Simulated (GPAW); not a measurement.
# AlN: convergence and level of theory in optics

Settings are changed, step by step, from a base run on AlN.

Program: GPAW 26.7.0. Level of theory: DFT, PBE, plane-wave PAW (GPAW data sets), scalar-relativistic, RPA, optical limit. Results are calculated unless marked as measured.

## Step 1: Set-up

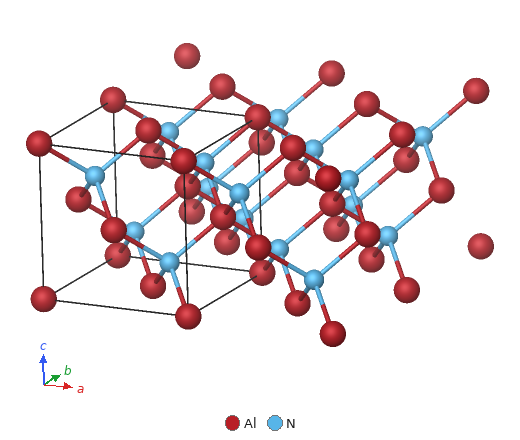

The starting structure, seen slightly off an axis (aluminium red, nitrogen blue). 2×2×1 cells are drawn. This picture shows the conventional cell, with its axes. Bonds to atoms that aren't drawn are left out. Some periodic images of atoms are drawn too.

As a file:

```xyz
2
Lattice="0.0000 2.1840 2.1840 2.1840 0.0000 2.1840 2.1840 2.1840 0.0000" Properties=species:S:1:pos:R:3 pbc="T T T"
Al    0.0000    0.0000    0.0000
N     1.0920    1.0920    1.0920
```

## Step 2: Bands for the response

The response needs many more empty bands than the density does.

This step: DFT, PBE, plane-wave PAW (GPAW data sets), scalar-relativistic, bands at fixed density (GPAW 26.7.0).

Input file nscf.py:

```python
from ase.dft.bandgap import bandgap
from gpaw import GPAW, FermiDirac

calc = GPAW('gs.gpw').fixed_density(kpts={'size': (16, 16, 16), 'gamma': True}, nbands=25, convergence={'bands': 19},
                                    occupations=FermiDirac(0.001), txt='nscf.txt')
print('gap (eV)', bandgap(calc, output=None)[0])
print('direct gap (eV)', bandgap(calc, direct=True, output=None)[0])
print('top band over the Fermi level (eV)', min(calc.get_eigenvalues(kpt=k)[18] for k in range(len(calc.get_ibz_k_points()))) - calc.get_fermi_level())
calc.write('full.gpw', mode='all')
```

Run with:

```sh
$ OMP_NUM_THREADS=1 python nscf.py
```

Numbers of over 12 decimals in the logs are rounded to 6 here.

Output:

```text
Diagonalizing LCAO Hamiltonian
Converting LCAO to pw mode
convergence criteria:
- Maximum integral of absolute [eigenst]ate change: 4e-08 eV^2 / valence electron
maximum number of iterations: 150

SCF iterations
|iter     |      energy | eigst |  dens |
|iter:   1||             | +3.22 |       |
|iter:   2||             | +1.48 |       |
|iter:   3||             | -0.99 |       |
|iter:   4||             | -2.74 |       |
|iter:   5||             | -4.73 |       |
|iter:   6||             | -6.27 |       |
|iter:   7||             | -7.48c|       |
SCF steps: 7
  __  _  _
 | _ |_)|_||  |
 |__||  | ||/\| - 26.7.0

Versions:
  Python: 3.12.14
  ASE:    3.29.0
  Numpy:  2.5.5
  Scipy:  1.18.1
  Libxc:  7.0.0

Input parameters:
  mode=PW(ecut=550.0),
  convergence={'bands': 19},
  gpts=array([18, 18, 18]),
  kpts=MonkhorstPack(size=(16, 16, 16), gamma=True),
  maxiter=150,
  nbands=25,
  occupations=Occupations(name='fermi-dirac', width=0.001, fixmagmom=False),
  parallel={},
  xc=XC(name='PBE')

--- standard output ---
gap (eV) 3.287599
direct gap (eV) 4.150306
top band over the Fermi level (eV) 35.416421
```

Run time: 37 s. Hardware: 1 thread of Arm Neoverse V1, shared host; peak memory 0.21 GiB.

This step gave:

| Quantity | Value |
| --- | --- |
| gap on the k-mesh | 3.288 eV |
| direct gap on the mesh | 4.150 eV |

## Step 3: Dielectric function, RPA

Transitions between filled and empty bands, summed over the zone, give the optical response, so mesh, band count and broadening shape it.

The induced potential is part of this response.

This step: DFT, PBE, plane-wave PAW (GPAW data sets), scalar-relativistic, RPA, optical limit (GPAW 26.7.0).

Input file df.py:

```python
from gpaw.response.df import DielectricFunction

df = DielectricFunction('full.gpw', frequencies={'type': 'nonlinear', 'domega0': 0.03, 'omega2': 8},
                        ecut=70,
                        eta=0.12,
                        nbands=19,
                        txt='df.txt')
for direction in ['x']:
    df.get_dielectric_function(xc='RPA', direction=direction, filename=f'df_{direction}.csv')
```

Run with:

```sh
$ OMP_NUM_THREADS=1 python df.py
```

Output:

```text
Using integrator: PointIntegrator
NonLinearFrequencyDescriptor(from 0.000 to 60.499 eV, 489 points)
Nonperiodic BCs:  [False False False]
Using integrator: PointIntegrator
NonLinearFrequencyDescriptor(from 0.000 to 60.499 eV, 489 points)
Nonperiodic BCs:  [False False False]

Calculating chi0 body with:
    Ground state adapter containing:
    Number of spins: 1
    Number of kpoints: 4096
    Number of irreducible kpoints: 145
    Number of completely occupied states: 4
    Number of partially occupied states: 4

    Linear response parametrization:
    q_c: [0.0, 0.0, 0.0]
[...]
Calculating chi0 optical extensions with:
    Ground state adapter containing:
    Number of spins: 1
    Number of kpoints: 4096
    Number of irreducible kpoints: 145
    Number of completely occupied states: 4
    Number of partially occupied states: 4

    Linear response parametrization:
    Number of frequency points: 489
    Planewave cutoff: 70.0
    Number of bands: 19
    Number of planewaves: 27
    Broadening (eta): 0.12
Integrating chi0 head and wings.

Symmetries of q_c:
    Direct symmetries (Uq -> q): 24
    Indirect symmetries (TUq -> q): 24
In total 48 allowed symmetries.

145 groups of equivalent kpoints. 96.4599609375% reduction.

Integral kind: spectral function wings
```

Run time: 5.8 s. Hardware: 1 thread; peak memory 0.23 GiB.

This step gave:

```
electronic dielectric constant ε∞, mean over x, y and z (by symmetry where fewer were run) : 4.362
main peak of Im epsilon, first axis                                                        : 8.037 eV
```

The Im ε, E ∥ x has structure finer than the step of the table below, so its rows give means over 1 eV, whole bins alone (the curve runs from 0 to 14.0 eV). Peaks (eV: height): 8.0: 7.40, 10.0: 4.59, 11.2: 4.62, 13.0: 4.92.

Values under the direct gap are tails of Lorentzian lines. Im ε, E ∥ x against photon energy; means over each step:

```csv
photon energy (eV),"Im ε, E ∥ x"
1,0.0128
2,0.0297
3,0.0613
4,0.279
5,1.41
6,3.61
7,5.91
8,6.47
9,3.13
10,4.07
11,4.15
12,4.13
13,4.32
```

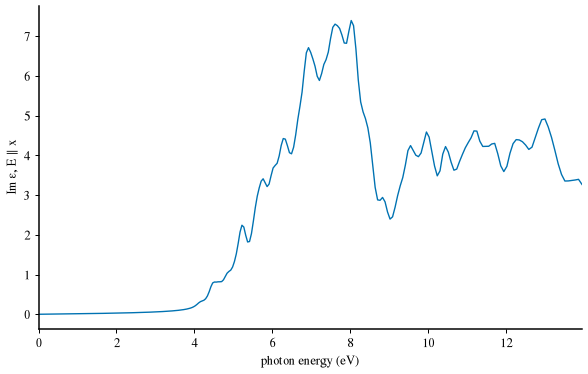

Im ε, E ∥ x against photon energy.

## Step 4: ALDA kernel with scissors of 2 eV

ALDA on top of RPA lets exchange and correlation respond too.

This step: DFT, PBE, plane-wave PAW (GPAW data sets), scalar-relativistic, linear-response TDDFT with the ALDA kernel, optical limit (GPAW 26.7.0).

Changes to df.py since step 3:

```diff
@@ -6,4 +6,5 @@
                         nbands=19,
+                        eshift=2,
                         txt='df.txt')
 for direction in ['x']:
-    df.get_dielectric_function(xc='RPA', direction=direction, filename=f'df_{direction}.csv')
+    df.get_dielectric_function(xc='ALDA', direction=direction, filename=f'df_{direction}.csv')
```

Run with:

```sh
$ OMP_NUM_THREADS=1 python df.py
```

Output:

```text
Using integrator: PointIntegrator
NonLinearFrequencyDescriptor(from 0.000 to 60.499 eV, 489 points)
Nonperiodic BCs:  [False False False]
Using integrator: PointIntegrator
NonLinearFrequencyDescriptor(from 0.000 to 60.499 eV, 489 points)
Nonperiodic BCs:  [False False False]

Calculating chi0 body with:
    Ground state adapter containing:
    Number of spins: 1
    Number of kpoints: 4096
    Number of irreducible kpoints: 145
    Number of completely occupied states: 4
    Number of partially occupied states: 4

    Linear response parametrization:
    q_c: [0.0, 0.0, 0.0]
[...]
Calculating chi0 optical extensions with:
    Ground state adapter containing:
    Number of spins: 1
    Number of kpoints: 4096
    Number of irreducible kpoints: 145
    Number of completely occupied states: 4
    Number of partially occupied states: 4

    Linear response parametrization:
    Number of frequency points: 489
    Planewave cutoff: 70.0
    Number of bands: 19
    Number of planewaves: 27
    Broadening (eta): 0.12
Integrating chi0 head and wings.

Symmetries of q_c:
    Direct symmetries (Uq -> q): 24
    Indirect symmetries (TUq -> q): 24
In total 48 allowed symmetries.

145 groups of equivalent kpoints. 96.4599609375% reduction.

Integral kind: spectral function wings
```

Wall time 6.3 s (1 thread); peak memory 0.36 GiB.

This step gave:

| Quantity | Value |
| --- | --- |
| electronic dielectric constant ε∞, mean over x, y and z (by symmetry where fewer were run) | 3.896 |
| main peak of Im epsilon, first axis | 9.568 eV |

The runs together. Table of Im ε by photon energy; read off at these points:

```csv
photon energy (eV),base run,ALDA kernel with scissors of 2 eV
0.00,0,0
0.50,0.00612,0.00322
1.00,0.0127,0.00655
1.50,0.0201,0.0101
2.00,0.0292,0.0141
2.50,0.0413,0.0187
3.00,0.0591,0.0242
3.50,0.0906,0.0311
4.00,0.200,0.0401
4.50,0.804,0.0528
5.00,1.24,0.0721
5.50,2.25,0.107
6.00,3.61,0.233
6.50,4.06,0.913
6.93,6.72,1.31
7.00,6.56,1.48
7.50,6.97,2.74
8.00,7.28,4.29
8.50,4.42,4.88
9.00,2.46,7.30
9.50,4.16,7.51
10.00,4.51,7.28
10.50,4.12,4.21
11.00,4.27,2.49
11.18,4.62,2.96
11.50,4.23,4.25
12.00,3.69,4.32
12.50,4.27,4.14
13.00,4.92,4.60
13.17,4.45,4.93
13.50,3.38,4.54
```

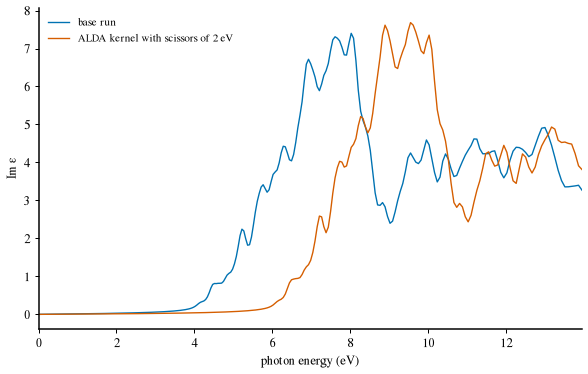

Im ε against photon energy.

ε∞ goes from 4.36 to 3.90 and the main peak goes from 8.04 to 9.57 eV, at about the same cost with the bands' step included (this step alone took 6.3 s, against 5.8 s). Kernel and scissors change together here, so their effects are mixed.

## Step 5: What came out

- electronic dielectric constant ε∞, mean over x, y and z (by symmetry where fewer were run) (RPA): 4.36
- main peak of Im epsilon, first axis: 8.04 eV

What this shows: ε∞ moves in “ALDA kernel with scissors of 2 eV” (-11 %). On the mesh the gap is 3.29 eV and the least direct gap 4.15 eV, so on this mesh the band edges lie at different points. In the base spectrum excitons and phonon-assisted transitions are missing; PBE gaps are as a rule too small, which pulls the onset down and ε∞ up. The sum runs over mesh points, so small or evenly spaced maxima can still be ripples of the mesh.

[Machine, clock and banner lines and Python warnings are left out of the logs.]

[Logs are printed without paths, hosts, clocks, repeated set-up lines and the standing remarks that a program may print on its own settings, such as how far it seeks lower states.]

[Hosts, paths, dates, database ids (printed as entryN), source tags and the programs' standing remarks are cut or masked in the printed files.]
